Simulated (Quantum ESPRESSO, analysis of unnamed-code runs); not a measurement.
# MgO (Fm-3m):V_O, the line between charges +1/0 (Quantum ESPRESSO), part 2 of 2

How strongly does a change of charge (+1/0) at V_O couple to the lattice of MgO (Fm-3m)? Model: a cell of 54 host atoms with 1 O taken out.

Quantum ESPRESSO 7.5; Quantum ESPRESSO plane-wave DFT, LDA, GBRV 1.5 LDA potentials; two charge states of a defect supercell and the line between their minima.

So far: Set-up; Relaxation at charge +1.

## Step 3: Relaxation at charge 0

Level of this step: Quantum ESPRESSO plane-wave DFT, LDA, GBRV 1.5 LDA potentials; relaxation of all atoms of a defect supercell at fixed charge in a uniform background (Quantum ESPRESSO).

The state with one electron more starts from the ideal cell with other random displacements.

pw.in reads:

```
&CONTROL
  calculation = 'relax'
  prefix = 'pwscf'
  outdir = './tmp'
  pseudo_dir = './pseudo'
  tprnfor = .true.
  disk_io = 'low'
  nstep = 90
  forc_conv_thr = 0.00047
  etot_conv_thr = 0.0001
/
&SYSTEM
  ibrav = 0
  nat = 53
  ntyp = 2
  ecutwfc = 45
  ecutrho = 360
  nbnd = 221
  occupations = 'smearing'
  smearing = 'fd'
  degauss = 0.00073499
  nosym = .true.
/
&ELECTRONS
  conv_thr = 5d-08
  electron_maxstep = 100
  mixing_beta = 0.5
/
&IONS
  ion_dynamics = 'bfgs'
/
ATOMIC_SPECIES
Mg    24.3050 mg_lda_v1.4.uspp.F.UPF
O     15.9990 o_lda_v1.2.uspp.F.UPF
CELL_PARAMETERS angstrom
   0.0000000000    6.2421889378    6.2421889378
   6.2421889378    0.0000000000    6.2421889378
   6.2421889378    6.2421889378    0.0000000000
ATOMIC_POSITIONS crystal
Mg    -0.0000547095    0.0008653057   -0.0024782813
O      0.1629782750    0.1698539797    0.1668610333
[... 25 atom lines left out ...]
Mg     0.3346801117    0.3317883591    0.6671057937
[... 3 atom lines left out ...]
Mg     0.3303788581    0.6668035108    0.3364010378
[... 1 atom line left out ...]
Mg     0.3332575657    0.6668347102    0.6666139654
[... 9 atom lines left out ...]
Mg     0.6646830628    0.3309512691    0.3343811350
[... 1 atom line left out ...]
Mg     0.6662542381    0.3342635825    0.6673437826
[... 3 atom lines left out ...]
Mg     0.6657231051    0.6667783521    0.3344392191
[... 2 atom lines left out ...]
O      0.8310048189    0.8350961848    0.8318338375
K_POINTS gamma
```

Run with:

```bash
OMP_NUM_THREADS=1 mpirun -n 4 pw.x -in pw.in > pw.out
```

What it wrote:

```text
[shortened: banners, details of potentials and solvers, and blank lines are left out]
[banner, memory and clock lines left out]
     gamma-point specific algorithms are used
     one sub-group per band group will be used
     bravais-lattice index     =            0
     lattice parameter (alat)  =      16.6821  a.u.
     unit-cell volume          =    3282.7463 (a.u.)^3
     number of atoms/cell      =           53
     number of atomic types    =            2
     number of electrons       =       426.00
     number of Kohn-Sham states=          221
     kinetic-energy cutoff     =      45.0000  Ry
     charge density cutoff     =     360.0000  Ry
     scf convergence threshold =      5.0E-08
     mixing beta               =       0.5000
     number of iterations used =            8  plain     mixing
     energy convergence thresh.=      1.0E-04
     force convergence thresh. =      4.7E-04
     Exchange-correlation= SLA  PZ   NOGX NOGC
                           (   1   1   0   0   0   0   0)
     nstep                     =           90
     crystal axes: (cart. coord. in units of alat)
               a(1) = (   0.000000   0.707107   0.707107 )
               a(2) = (   0.707107   0.000000   0.707107 )
               a(3) = (   0.707107   0.707107   0.000000 )
     PseudoPot. # 1 for Mg read from file:
     mg_lda_v1.4.uspp.F.UPF
     Pseudo is Ultrasoft, Zval = 10.0
[...]
PseudoPot. # 2 for O  read from file:
     o_lda_v1.2.uspp.F.UPF
     Pseudo is Ultrasoft + core correction, Zval =  6.0
[...]
atomic species   valence    mass     pseudopotential
[...]
iteration # 10     ecut=    45.00 Ry     beta= 0.50
[...]
k = 0.0000 0.0000 0.0000 (  8313 PWs)   bands (ev):
   -63.7642 -63.7358 -63.7324 -63.7255 -63.7005 -63.6909 -63.6822 -63.6800
[...]
the Fermi energy is    10.7959 ev
!    total energy              =   -4223.05702095 Ry
     estimated scf accuracy    <          4.3E-09 Ry
[...]
convergence has been achieved in  10 iterations
     Forces acting on atoms (cartesian axes, Ry/au):
     atom    1 type  1   force =     0.00288036    0.00359687   -0.00172289
[...]
Total force =     0.099985     Total SCF correction =     0.000165
[...]
number of scf cycles    =   1
     number of bfgs steps    =   0
     energy             new  =   -4223.0570209532 Ry
     new trust radius        =       0.0307897932 bohr
[...]
ATOMIC_POSITIONS (crystal)
Mg              -0.0000973669        0.0007619063       -0.0021307016
[...]
Self-consistent Calculation
[...]
k = 0.0000 0.0000 0.0000 (  8313 PWs)   bands (ev):
   -63.6390 -63.6366 -63.6358 -63.6353 -63.6347 -63.6330 -63.6325 -63.6146
[...]
the Fermi energy is    10.7783 ev
!    total energy              =   -4223.07249384 Ry
[...]
convergence has been achieved in   6 iterations
     Forces acting on atoms (cartesian axes, Ry/au):
     atom    1 type  1   force =     0.00006056   -0.00004393    0.00027541
[...]
Total force =     0.002194     Total SCF correction =     0.000019
[...]
bfgs converged in  10 scf cycles and   9 bfgs steps
[...]
End of BFGS Geometry Optimization
     Final energy             =   -4223.0724938432 Ry
[...]
ATOMIC_POSITIONS (crystal)
Mg              -0.0002574439        0.0002659659       -0.0003806251
```

The steps of the relaxation:

```csv
step,energy less that of the first step (eV)
0,0.0000
1,-0.1091
2,-0.1775
3,-0.2014
4,-0.2051
5,-0.2081
6,-0.2092
7,-0.2100
8,-0.2104
9,-0.2105
```

The atoms that moved most (Å):

```
atom      dx      dy      dz  length
 O31   0.029   0.041   0.011   0.051
 O16  -0.025  -0.030   0.017   0.043
 O26  -0.035   0.013  -0.013   0.039
Mg32  -0.020  -0.024   0.018   0.036
Mg40  -0.006   0.035  -0.004   0.035
 O14   0.006  -0.029   0.019   0.035
Mg17   0.025  -0.016   0.016   0.034
Mg19   0.031  -0.009  -0.002   0.032
```

Levels next to the filling edge at the end (bands from 1, the run's own zero):

```
spin  band  energy (eV)  filled by count
both   209        7.286              yes
both   210        7.752              yes
both   211        7.752              yes
both   212        7.752              yes
both   213       10.009              yes
both   214       13.300               no
both   215       14.887               no
both   216       14.888               no
both   217       14.889               no
both   218       15.630               no
```

From the first step to the last the energy fell by 0.211 eV, and the largest move was 0.05 Å (O31).

## Step 4: Single points along the line

The straight line between the two minima reduces the change of structure to one coordinate; points past both ends test how harmonic the wells are.

R(λ) = R₀ + λ (R₁ − R₀), centre of mass held: λ = 0 is the minimum of charge 0, λ = 1 that of charge +1. One of the runs, charge +1 at λ = 0:

pw.in reads:

```
&CONTROL
  calculation = 'scf'
  prefix = 'pwscf'
  outdir = './tmp'
  pseudo_dir = './pseudo'
  tprnfor = .true.
  disk_io = 'low'
/
&SYSTEM
  ibrav = 0
  nat = 53
  ntyp = 2
  ecutwfc = 45
  ecutrho = 360
  nbnd = 221
  occupations = 'smearing'
  smearing = 'fd'
  degauss = 0.00073499
  nspin = 2
  starting_magnetization(1) = 0.05
  starting_magnetization(2) = 0.0833
  tot_magnetization = 1
  tot_charge = 1
  nosym = .true.
/
&ELECTRONS
  conv_thr = 5d-08
  electron_maxstep = 100
  mixing_beta = 0.3
  startingpot = 'file'
  startingwfc = 'file'
/
ATOMIC_SPECIES
Mg    24.3050 mg_lda_v1.4.uspp.F.UPF
O     15.9990 o_lda_v1.2.uspp.F.UPF
CELL_PARAMETERS angstrom
   0.0000000000    6.2421889378    6.2421889378
   6.2421889378    0.0000000000    6.2421889378
   6.2421889378    6.2421889378    0.0000000000
ATOMIC_POSITIONS crystal
Mg    -0.0002574439    0.0002659659   -0.0003806251
O      0.1663633555    0.1669183336    0.1662251395
[... 25 atom lines left out ...]
Mg     0.3315173755    0.3319534216    0.6678776079
[... 3 atom lines left out ...]
Mg     0.3314782151    0.6686040219    0.3314067474
[... 1 atom line left out ...]
Mg     0.3315359547    0.6684370156    0.6680609756
[... 9 atom lines left out ...]
Mg     0.6680455982    0.3321327650    0.3312973473
[... 1 atom line left out ...]
Mg     0.6680200489    0.3321594708    0.6677983756
[... 3 atom lines left out ...]
Mg     0.6680601187    0.6687201610    0.3312741565
[... 2 atom lines left out ...]
O      0.8331828487    0.8337886395    0.8331048950
K_POINTS gamma
```

What it wrote:

```text
[shortened: banners, details of potentials and solvers, and blank lines are left out]
[banner, memory and clock lines left out]
     gamma-point specific algorithms are used
     one sub-group per band group will be used
     bravais-lattice index     =            0
     lattice parameter (alat)  =      16.6821  a.u.
     unit-cell volume          =    3282.7463 (a.u.)^3
     number of atoms/cell      =           53
     number of atomic types    =            2
     number of electrons       =       425.00 (up: 213.00, down: 212.00)
     number of Kohn-Sham states=          221
     kinetic-energy cutoff     =      45.0000  Ry
     charge density cutoff     =     360.0000  Ry
     scf convergence threshold =      5.0E-08
     mixing beta               =       0.3000
     number of iterations used =            8  plain     mixing
     Exchange-correlation= SLA  PZ   NOGX NOGC
                           (   1   1   0   0   0   0   0)
     crystal axes: (cart. coord. in units of alat)
[...]
total energy              =   -4219.18539461 Ry
     estimated scf accuracy    <      44.80264483 Ry
     total magnetization       =     1.00 Bohr mag/cell
[...]
iteration # 16     ecut=    45.00 Ry     beta= 0.30
[...]
k = 0.0000 0.0000 0.0000 (  8313 PWs)   bands (ev):
   -64.1404 -64.1375 -64.1367 -64.1363 -64.1346 -64.1338 -63.4642 -63.4614
[...]
k = 0.0000 0.0000 0.0000 (  8313 PWs)   bands (ev):
   -64.1277 -64.1249 -64.1242 -64.1237 -64.1220 -64.1213 -63.4643 -63.4615
[...]
the spin up/dw Fermi energies are    10.9049    8.4000 ev
!    total energy              =   -4223.78191090 Ry
     estimated scf accuracy    <          9.5E-09 Ry
[...]
total magnetization       =     1.00 Bohr mag/cell
     absolute magnetization    =     1.03 Bohr mag/cell
     convergence has been achieved in  16 iterations
     Forces acting on atoms (cartesian axes, Ry/au):
     atom    1 type  1   force =     0.00006216   -0.00003451    0.00026451
[...]
Total force =     0.185944     Total SCF correction =     0.000214
```

Energies over each state's relaxed minimum (eV):

| λ | Q (amu½ Å) | charge +1 | charge 0 |
| --- | --- | --- | --- |
| -0.4 | -0.431 | 1.0012 | 0.0775 |
| 0 | 0.000 | 0.5096 | 0.0000 |
| 0.5 | 0.538 | 0.1265 | 0.1156 |
| 1 | 1.076 | 0.0000 | 0.4528 |
| 1.4 | 1.507 | 0.0818 | 0.8696 |

## Step 5: Configuration-coordinate diagram

Each curve is fitted by a parabola E = ½ Ω² Q² through its minimum; S = relaxation energy / ħΩ.

ΔQ = 1.076 amu½ Å, ΔR = 0.227 Å, modal mass 22.4 amu.

```
    state  ħΩ (meV)  relaxation energy (eV)     S  largest miss (meV)
charge +1      60.7                   0.510  8.40                 1.1
 charge 0      56.7                   0.453  7.98                 6.8
```

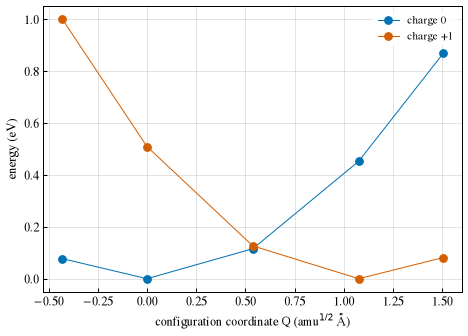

The computed points of both states, each from its own minimum.

## Step 6: Summary of results

| Item | Value |
| --- | --- |
| ΔQ | 1.08 amu½ Å |
| relaxation energy of charge plus 1 | 0.51 eV |
| relaxation energy of charge 0 | 0.45 eV |
| Huang–Rhys factor of charge 0 | 8.0 |

The change of charge moves the atoms by ΔQ = 1.08 amu½ Å, and the cell's lattice takes up 0.51 eV (charge +1) and 0.45 eV (charge 0). From the minimum of charge 0 to that of charge +1 the largest moves are about 0.08 Å, by 6 Mg atoms, 2.1 Å from the defect's centre. These are differences at fixed charge from uncorrected cell energies; ions beyond the cell can't answer, so in an ionic host they are too small. No level is placed here, since that needs the host's edges and a correction. Limits: one start from small random displacements, which can miss a deeper distorted minimum; one cell of 53 atoms at the zone centre, images 8.8 Å apart; that one point can miss the host's band edges, so a level near an edge may be bound by the sampling alone; LDA makes the gap too small and tends to spread out bound carriers.

[Logs are printed without paths, hosts, clocks, repeated set-up lines and the standing remarks that a program may print on its own settings, such as how far it seeks lower states.]

[Hosts, paths, dates, database ids (printed as entryN), source tags and the programs' standing remarks are cut or masked in the printed files.]
